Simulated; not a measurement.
# H_S in MgS (Fm-3m): charge-transition levels and formation energies

Aim: at which Fermi levels does H_S in MgS (Fm-3m) change its charge? The model is a cell of 54 host atoms with 1 S taken out and 1 H put in.

Main program and level: unnamed code; place-levels on PBEsol runs: charge-transition levels and formation energies with image-charge correction and potential alignment at the atomic sites.

## Step 1: The structure

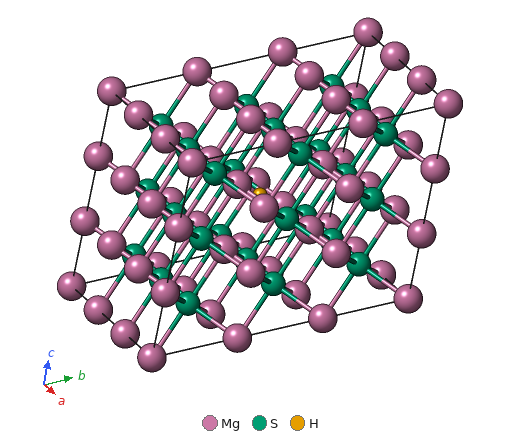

Start, viewed slightly off an axis; magnesium pink, sulfur teal, hydrogen orange. Bonds to atoms that aren't drawn are left out. Some periodic images of atoms are drawn too.

The cell holds 54 atoms: 27 Mg, 26 S and 1 H. Cell: a = 10.992 Å, b = 10.992 Å, c = 10.992 Å, α = 60.0°, β = 60.0°, γ = 60.0°. It derives from MgS (space group Fm-3m). Nearest the centre at fractional (0.500, 0.500, 0.500): H28 at 0.00 Å, Mg51 at 2.59 Å, Mg47 at 2.59 Å, Mg35 at 2.59 Å, Mg45 at 2.59 Å, Mg29 at 2.59 Å, Mg33 at 2.59 Å, S26 at 3.66 Å.

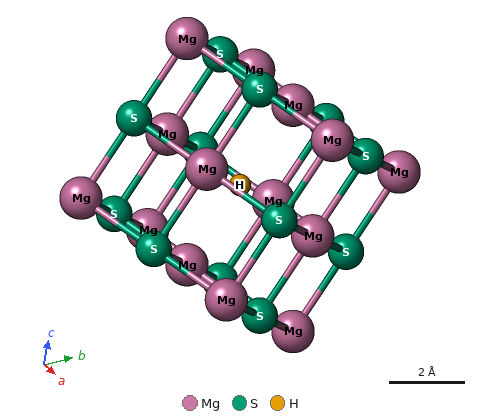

The atoms within 5 Å of the centre.

Coordinates:

```xyz
54
Lattice="0.0000 7.7729 7.7729 7.7729 0.0000 7.7729 7.7729 7.7729 0.0000" Properties=species:S:1:pos:R:3 pbc="T T T"
Mg    0.0000    0.0000    0.0000
S     2.5910    2.5910    2.5910
Mg    2.5910    2.5910    0.0000
S     5.1819    5.1819    2.5910
Mg    5.1819    5.1819    0.0000
S     7.7729    7.7729    2.5910
Mg    2.5910    0.0000    2.5910
S     5.1819    2.5910    5.1819
Mg    5.1819    2.5910    2.5910
S     7.7729    5.1819    5.1819
Mg    7.7729    5.1819    2.5910
S    10.3638    7.7729    5.1819
Mg    5.1819    0.0000    5.1819
S     7.7729    2.5910    7.7729
Mg    7.7729    2.5910    5.1819
S    10.3638    5.1819    7.7729
Mg   10.3638    5.1819    5.1819
S    12.9548    7.7729    7.7729
Mg    0.0000    2.5910    2.5910
S     2.5910    5.1819    5.1819
Mg    2.5910    5.1819    2.5910
S     5.1819    7.7729    5.1819
Mg    5.1819    7.7729    2.5910
S     7.7729   10.3638    5.1819
Mg    2.5910    2.5910    5.1819
S     5.1819    5.1819    7.7729
Mg    5.1819    5.1819    5.1819
H     7.7729    7.7729    7.7729
Mg    7.7729    7.7729    5.1819
S    10.3638   10.3638    7.7729
Mg    5.1819    2.5910    7.7729
S     7.7729    5.1819   10.3638
Mg    7.7729    5.1819    7.7729
S    10.3638    7.7729   10.3638
Mg   10.3638    7.7729    7.7729
S    12.9548   10.3638   10.3638
Mg    0.0000    5.1819    5.1819
S     2.5910    7.7729    7.7729
Mg    2.5910    7.7729    5.1819
S     5.1819   10.3638    7.7729
Mg    5.1819   10.3638    5.1819
S     7.7729   12.9548    7.7729
Mg    2.5910    5.1819    7.7729
S     5.1819    7.7729   10.3638
Mg    5.1819    7.7729    7.7729
S     7.7729   10.3638   10.3638
Mg    7.7729   10.3638    7.7729
S    10.3638   12.9548   10.3638
Mg    5.1819    5.1819   10.3638
S     7.7729    7.7729   12.9548
Mg    7.7729    7.7729   10.3638
S    10.3638   10.3638   12.9548
Mg   10.3638   10.3638   10.3638
S    12.9548   12.9548   12.9548
```

Screening for the image-charge correction: ε∞ = 5.53, ε0 = 14.81, from a response run on this crystal (DFPT, PBEsol) at that run's own cell.

The cell's shortest repeat is 11.0 Å.

## Step 2: Charge states

A transition level is the Fermi level at which two charge states cost the same, so each charge needs its own total energy, at its own relaxed structure.

Each atom starts 0.05 Å or so off its site in a random direction: a symmetric start keeps its symmetry, and would miss off-centre moves and Jahn–Teller distortions. Forces are taken at one point at (¼, ¼, ¼). The cell holds 1 electron more than the neutral one, with a uniform background that keeps it neutral on the whole.

The sampling was tested on the host first: at the k-points planned (1x1x1 shifted 0.25 0.25 0.25) its energy lies 0.060 eV an atom from the dense-mesh value, so the final energies take a denser sampling.

One of the inputs; charge, spin and start change from state to state.

qm1.relax/input.yaml

```yaml
crystal:
  lattice:
    - [0.0, 2.59095128, 2.59095128]
    - [2.59095128, 0.0, 2.59095128]
    - [2.59095128, 2.59095128, 0.0]
  atoms:
    - { symbol: Mg, position: [0.0, 0.0, 0.0] }
    - { symbol: S, position: [0.5, 0.5, 0.5] }
  supercell: [3, 3, 3]
  defects: [{ substitution: { at: 27, symbol: H } }]
total_charge: -1
basis:
  ecutwfc: 420
  xc_grid: 2
hamiltonian:
  xc: pbesol
kpoints:
  mp_grid: { grid: [1, 1, 1], shift: [0.25, 0.25, 0.25] }
scf:
  occupations: { method: fixed }
  max_iter: 100
output:
  forces: true
  charged_corrections: { epsilon: 5.53, static_epsilon: 14.81 }
relax:
  f_tol: 0.02
  max_steps: 80
  random_displacement: { amplitude: 0.05, seed: 3833 }
checkpoint:
  write: "../qm1.relax.run"
  compress: false
  write_wavefunctions: true
  write_every: 100000
```

Launch:

```console
dft run input.yaml --threads 4 --pin off --max-ram 7536MiB --backend cpu --events-out ev --progress --plain --runs-dir out
```

The relaxed structure is kept and the sampling changed to a 2×2×2 shifted mesh.

The run of this state that the levels use, under PBEsol:

qm1.point/input.yaml

```yaml
crystal:
  checkpoint: "../qm1.relax.run"
  host: checkpoint
total_charge: -1
basis:
  ecutwfc: 420
  xc_grid: 2
hamiltonian:
  xc: pbesol
kpoints:
  mp_grid: { grid: [2, 2, 2], shift: [0.5, 0.5, 0.5] }
scf:
  occupations: { method: fermi_dirac, width: 0.01 }
  max_iter: 100
output:
  forces: true
  eigenvalues: true
  charged_corrections:
    epsilon: 5.53
    static_epsilon: 14.81
    defect_position: [0.5, 0.5, 0.5]
  eigenstates: { localisation: true }
  populations: true
  band_densities: [{ bands: [v1, v1] }, { bands: [c1, c1] }]
  write_density: true
  write_potential: true
  volumetric_format: npy
checkpoint:
  read: "../qm1.relax.run"
  write: "../qm1.point.run"
  compress: false
  write_wavefunctions: false
  write_every: 100000
```

Relaxations under PBEsol at one point at (¼, ¼, ¼); times on 4 threads of Arm Neoverse V2, shared host:

```
charge  moment (μB)  occupations    outcome  steps  largest displacement against the far atoms (Å)     time
    −1            0        fixed  converged     12                                            1.39     81 s
     0            1        fixed  converged      9                                            0.96  2.4 min
    +1            0        fixed  converged      5                                            0.07     39 s
    +2            1        fixed  converged      6                                            0.07  1.9 min
```

Single points under PBEsol at a 2×2×2 shifted mesh; times on 4 threads of Arm Neoverse V2, shared host:

```
charge  moment (μB)  occupations    outcome     time
    −1            0  fermi-dirac  converged     74 s
     0            1  fermi-dirac  converged  2.2 min
    +1            0  fermi-dirac  converged     69 s
    +2            1  fermi-dirac  converged  2.3 min
```

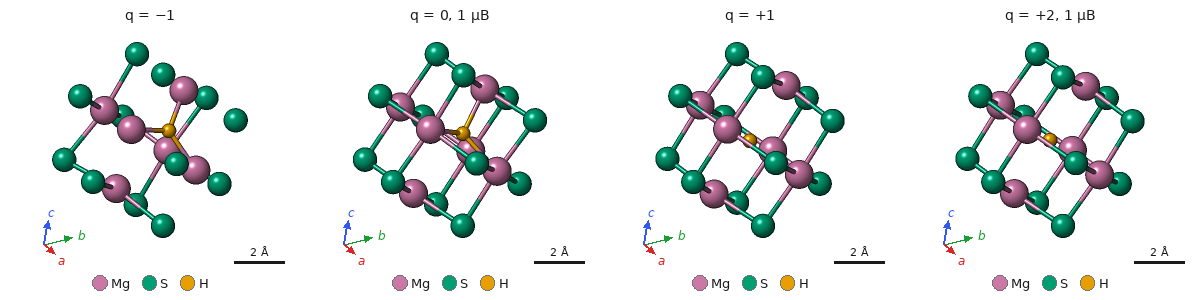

The structures near the centre after relaxation with PBEsol, by charge. Bonds to atoms that aren't drawn are left out.

Distances (Å) from H28 to the nearest atoms after relaxation with PBEsol:

```
charge  moment (μB)       1.       2.       3.       4.       5.       6.
    −1            0  Mg 1.93  Mg 1.93  Mg 1.94   S 2.74   S 2.74   S 2.74
     0            1  Mg 2.07  Mg 2.07  Mg 2.07   S 2.99   S 2.99   S 2.99
    +1            0  Mg 2.61  Mg 2.61  Mg 2.62  Mg 2.69  Mg 2.69  Mg 2.70
    +2            1  Mg 2.60  Mg 2.61  Mg 2.63  Mg 2.65  Mg 2.67  Mg 2.68
```

## Step 3: place-levels, PBEsol

A charged cell interacts with its images and the background, and its potential has another zero than the host's. place-levels removes the first by a point-charge model, screened by the static dielectric constant since the ions have relaxed around the charge, and the second by comparing potentials at atoms far from the defect.

The host is a run of the defect-free crystal in the same cutoffs, grids and k-points, so that basis and sampling errors cancel in part in the differences. The host is run in a cell of 2 atoms on a matching mesh. Its band edges are searched through the zone by a band path, so the gap is smaller than, or equal to, that on the mesh. Chemical potentials are energies per atom of S (S12 rings, Pnnm, not the stable S8 form) and H (H2 molecule), run with the same functional and cutoff.

levels.point.yaml

```yaml
host:
  run: host.point.run
states: [qm1.point.run, q0_M1.point.run, qp1.point.run, qp2_M1.point.run]
geometry_from:
  qm1.point.run: qm1.relax.run
  q0_M1.point.run: q0_M1.relax.run
  qp1.point.run: qp1.relax.run
  qp2_M1.point.run: qp2_M1.relax.run
chemical_potentials:
  S:
    energy: -884.879081
    dataset: "<sha256 of the dataset>"
  H:
    energy: -15.609288
    dataset: "<sha256 of the dataset>"
epsilon: 5.53
static_epsilon: 14.81
vertical:
  - { from: qm1.point.run, to: qm1.point_neutral.run }
  - { from: qp1.point.run, to: qp1.point_neutral.run }
  - { from: qp2_M1.point.run, to: qp2_M1.point_neutral.run }
```

Launch:

```console
dft place-levels levels.point.yaml -- --threads 4 --pin off --max-ram 7536MiB
```

Numbers of over 12 decimals in the logs are rounded to 6 here.

What it wrote:

```text
[... repeated set-up lines and file paths are left out, and long positions are rounded to six places ...]
(+2/+1) 0.000 eV above the valence edge (-0.442 eV without the band-filling correction), 2.727 eV under the conduction edge
(+1/0) 2.955 eV above the valence edge, in the conduction band; not on the lower envelope
(0/-1) 2.950 eV above the valence edge, in the conduction band; not on the lower envelope
(+1/-1) 2.952 eV above the valence edge, in the conduction band: charges between them are lowest nowhere
formation energy of charge +2: +1.566 eV with the Fermi level at the valence edge
formation energy of charge +1: +1.566 eV with the Fermi level at the valence edge
formation energy of charge 0: +4.521 eV with the Fermi level at the valence edge
formation energy of charge -1: +7.471 eV with the Fermi level at the valence edge
vertical -1 to 0: no energy, since no alignment is typed
  the change from vertical[0].from (qm1.point.run) to vertical[0].to (qm1.point_neutral.run): by its potential at epsilon 5.53 it stands at 0.480 0.479 0.481, with an rms radius of about 1.6 Å (0.9 0.9 0.9 Å across the planes of the cell's vectors); [...]
vertical +1 to 0: no energy, since no alignment is typed
  the change from vertical[1].from (qp1.point.run) to vertical[1].to (qp1.point_neutral.run): by its potential at epsilon 5.53 it stands at 0.492 0.505 0.506, with an rms radius of about 5.1 Å (3.0 2.9 2.9 Å across the planes of the cell's vectors); [...]
vertical +2 to 0: no energy, since no alignment is typed
  the change from vertical[2].from (qp2_M1.point.run) to vertical[2].to (qp2_M1.point_neutral.run): by its potential at epsilon 5.53 it stands at 0.501 0.492 0.496, with an rms radius of about 7.1 Å (4.3 4.1 3.9 Å across the planes of the cell's vectors); [...]
  edges by pbesol, gap 2.727 eV; the host is sampled to repeats of 21.98 Å
  the defect's cells are sampled to repeats of 21.98 Å, like sampling
  charge +2: -74739.4611 eV with its correction of +0.056 eV, at epsilon 14.81, aligned at sites: -0.2590 eV, mean over 21 atomic sites at or beyond 5.50 Å from the defect at [0.5000, 0.5000, 0.5000], with -0.000000 for the charge's moments and without [...]
  states[3] (qp2_M1.point.run): levels filled in part (TS 0.005 eV): its energy is of no whole electron's
  charge +1: -74733.4255 eV with its correction of -0.066 eV, at epsilon 14.81, aligned at sites: -0.2091 eV, mean over 21 atomic sites at or beyond 5.50 Å from the defect at [0.5000, 0.5000, 0.5000], with +0.000000 for the charge's moments and without [...]
  charge 0: +0.000 eV for its dipole among its images, +0.025 omitted
  charge -1: -74714.5647 eV with its correction of +0.319 eV, at epsilon 14.81, aligned at sites: -0.1754 eV, mean over 21 atomic sites at or beyond 5.50 Å from the defect at [0.5000, 0.5000, 0.5000], with -0.000000 for the charge's moments and without [...]
  of states[3] (qp2_M1.point.run): it parts from the run at its places by a charge that spreads by about 4.3 Å along one vector (1.6 Å or more is wide), by its potential at epsilon 5.53, taken for that of held ions (one typed too small widens it), where the [...]
  of states[2] (qp1.point.run): it parts from the run at its places by a charge that spreads by about 3 Å along one vector (1.6 Å or more is wide), by its potential at epsilon 5.53, taken for that of held ions (one typed too small widens it), where the cell [...]
  of states[1] (q0_M1.point.run): its alignment with the host at atomic sites is doubtful: the cell is too small to show whether the defect's potential has decayed: take a larger one
  of states[0] (qm1.point.run): its alignment with the host at atomic sites is doubtful: the cell is too small to show whether the defect's potential has decayed: take a larger one
  of vertical[1].from (qp1.point.run): it parts from the run at its places by a charge that spreads by about 3 Å along one vector (1.6 Å or more is wide), by its potential at epsilon 5.53, taken for that of held ions (one typed too small widens it), where the [...]
  vertical[1].to (qp1.point_neutral.run): levels filled in part (TS 0.005 eV): its energy is of no whole electron's
  of vertical[1].to (qp1.point_neutral.run): its moments are held at its close (magnetization.spin_locking), by a field of 0.148 eV a Bohr magneton, and its energy and levels are of the state that this holds: a run that lets them go can end lower
  vertical[2].from (qp2_M1.point.run): levels filled in part (TS 0.005 eV): its energy is of no whole electron's
  of vertical[2].from (qp2_M1.point.run): its moments are held at its close (magnetization.spin_locking), by a field of 0.025 eV a Bohr magneton, and its energy and levels are of the state that this holds: a run that lets them go can end lower; [...]
  vertical[2].to (qp2_M1.point_neutral.run): levels filled in part (TS 0.004 eV): its energy is of no whole electron's
  of vertical[2].to (qp2_M1.point_neutral.run): its moments are held at its close (magnetization.spin_locking), by a field of 0.117 eV a Bohr magneton, and its energy and levels are of the state that this holds: a run that lets them go can end lower
```

The job ended after 0.38 s (4 threads of Arm Neoverse V2, shared host).

Under PBEsol the gap is 2.73 eV, (+2/+1) 0.00 (with band filling), (+1/0) 2.95 (outside the gap), (0/−1) 2.95 (outside the gap) eV.

Levels between the charges placed, in eV above the valence top:

```
        gap (eV)  (+2/+1)  (+1/0)  (0/−1)
PBEsol      2.73     0.00    2.95    2.95
```

Corrections by state:

```
charge  moment (μB)  image terms and alignment (eV)  band filling (eV)  ε used  over the lowest of its charge, as the program ranks them, band filling apart (eV)
    +2          1.0                           0.056             -0.442   14.81                                                                              0.000
    +1          0.0                          -0.066                  -   14.81                                                                              0.000
     0          1.0                           0.000                  -       -                                                                              0.000
    −1          0.0                           0.319                  -   14.81                                                                              0.000
```

The charged structures listed were also run neutral, and place-levels reads from each pair, by the potential or the spins, how wide the charge is by which they differ; that can be the carrier of either run.

```
charge  rms radius (Å)  spread where it is widest against the cell (Å)  wide from (Å)  reading
    +2             7.1                                            4.30           1.55     wide
    +1             5.1                                            2.97           1.55     wide
    −1             1.6                                            0.93           1.55   narrow
```

The neutral runs of these pairs need not share the spin of the lowest neutral state, and very wide values only mean spread over the cell.

From the program's caveats on the states, each cut to its opening words:

- charge +2 (1 μB): it parts from the run at its places by a charge that spreads by about 4.3 Å along one vector (1.6 Å or more is wide), by its potential at epsilon 5.53, taken [...]
- charge +2 (1 μB): a band-filling correction moves a carrier to the host's band edge, which changes its energy by -0.442 eV
- charge +2 (1 μB), +1, 0 (1 μB), −1: its alignment with the host at atomic sites is doubtful: the cell is too small to show whether the defect's potential has decayed: take a larger one
- charge +2 (1 μB): its moments are held at its close (magnetization.spin_locking), by a field of 0.025 eV a Bohr magneton, and its energy and levels are of the state that this [...]
- charge +1: it parts from the run at its places by a charge that spreads by about 3 Å along one vector (1.6 Å or more is wide), by its potential at epsilon 5.53, taken for [...]

The host's formation energy from the elements is -1.493 eV per atom; it sets how far the chemical potentials can move.

Limit set by the element alone; other compounds of these elements are not counted. Chemical potentials from the elements' reference states: Mg 0.00 eV, S -2.99 eV, H 0.00 eV. Formation energies (Mg-rich), with the Fermi level at the valence top and at the conduction bottom (gap 2.73 eV):

```
charge  at valence top (eV)  at conduction bottom (eV)  correction included (eV)
    +2                -1.42                       4.03                     -0.39
    +1                -1.42                       1.31                     -0.07
     0                 1.54                       1.54                      0.00
    −1                 4.49                       1.76                      0.32
```

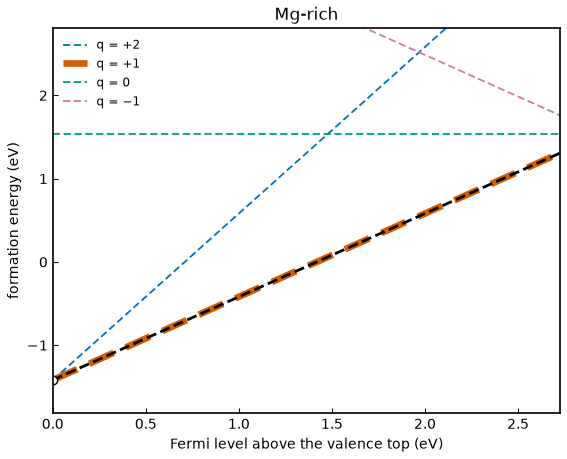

Formation energy against Fermi level; the thick line follows the lowest charge state and circles mark the transition levels.

Limit set by the element alone; other compounds of these elements are not counted. Chemical potentials from the elements' reference states: S 0.00 eV, Mg -2.99 eV, H 0.00 eV. Formation energies (S-rich), with the Fermi level at the valence top and at the conduction bottom (gap 2.73 eV):

```
charge  at valence top (eV)  at conduction bottom (eV)  correction included (eV)
    +2                 1.57                       7.02                     -0.39
    +1                 1.57                       4.29                     -0.07
     0                 4.52                       4.52                      0.00
    −1                 7.47                       4.74                      0.32
```

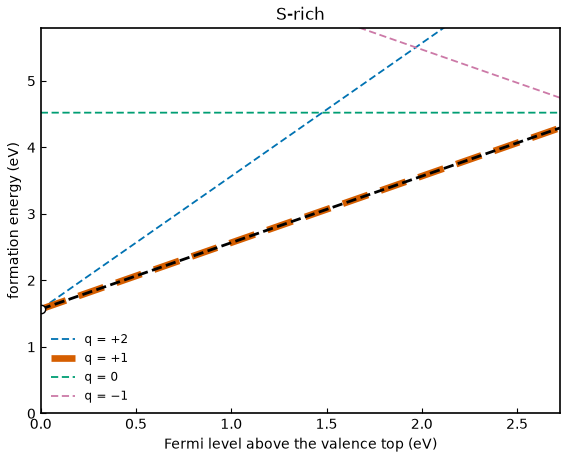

Formation energy against Fermi level; the thick line follows the lowest charge state and circles mark the transition levels.

The charge transition levels (eV, zero at the valence-band top of the host):

```
     conduction bottom  valence top
H_S               2.73         0.00
```

```
       level  energy (eV)
H_S  (+2/+1)         0.00
H_S  (+1/−1)         2.95
```

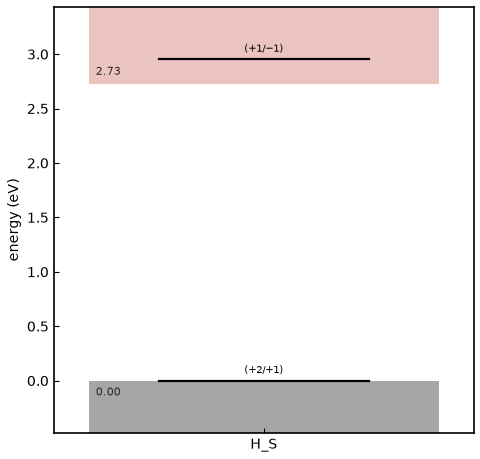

Charge transition levels. Shaded: valence and conduction bands.

(Continued in part 2 of 2.)

[Logs are printed without paths, hosts, clocks, repeated set-up lines and the standing remarks that a program may print on its own settings, such as how far it seeks lower states.]

[Hosts, paths, dates, database ids (printed as entryN), source tags and the programs' standing remarks are cut or masked in the printed files.]

[Where a table of states has a column of steps, it counts the stored structures, which are thinned; the runs took as many ionic steps or more.]

[A defect's name tells the site on which it was built; relaxed atoms can leave that site.]

[For some hosts the program warned that the k-mesh of the response run may be too coarse for force constants and the static dielectric constant; such warnings are not shown here.]
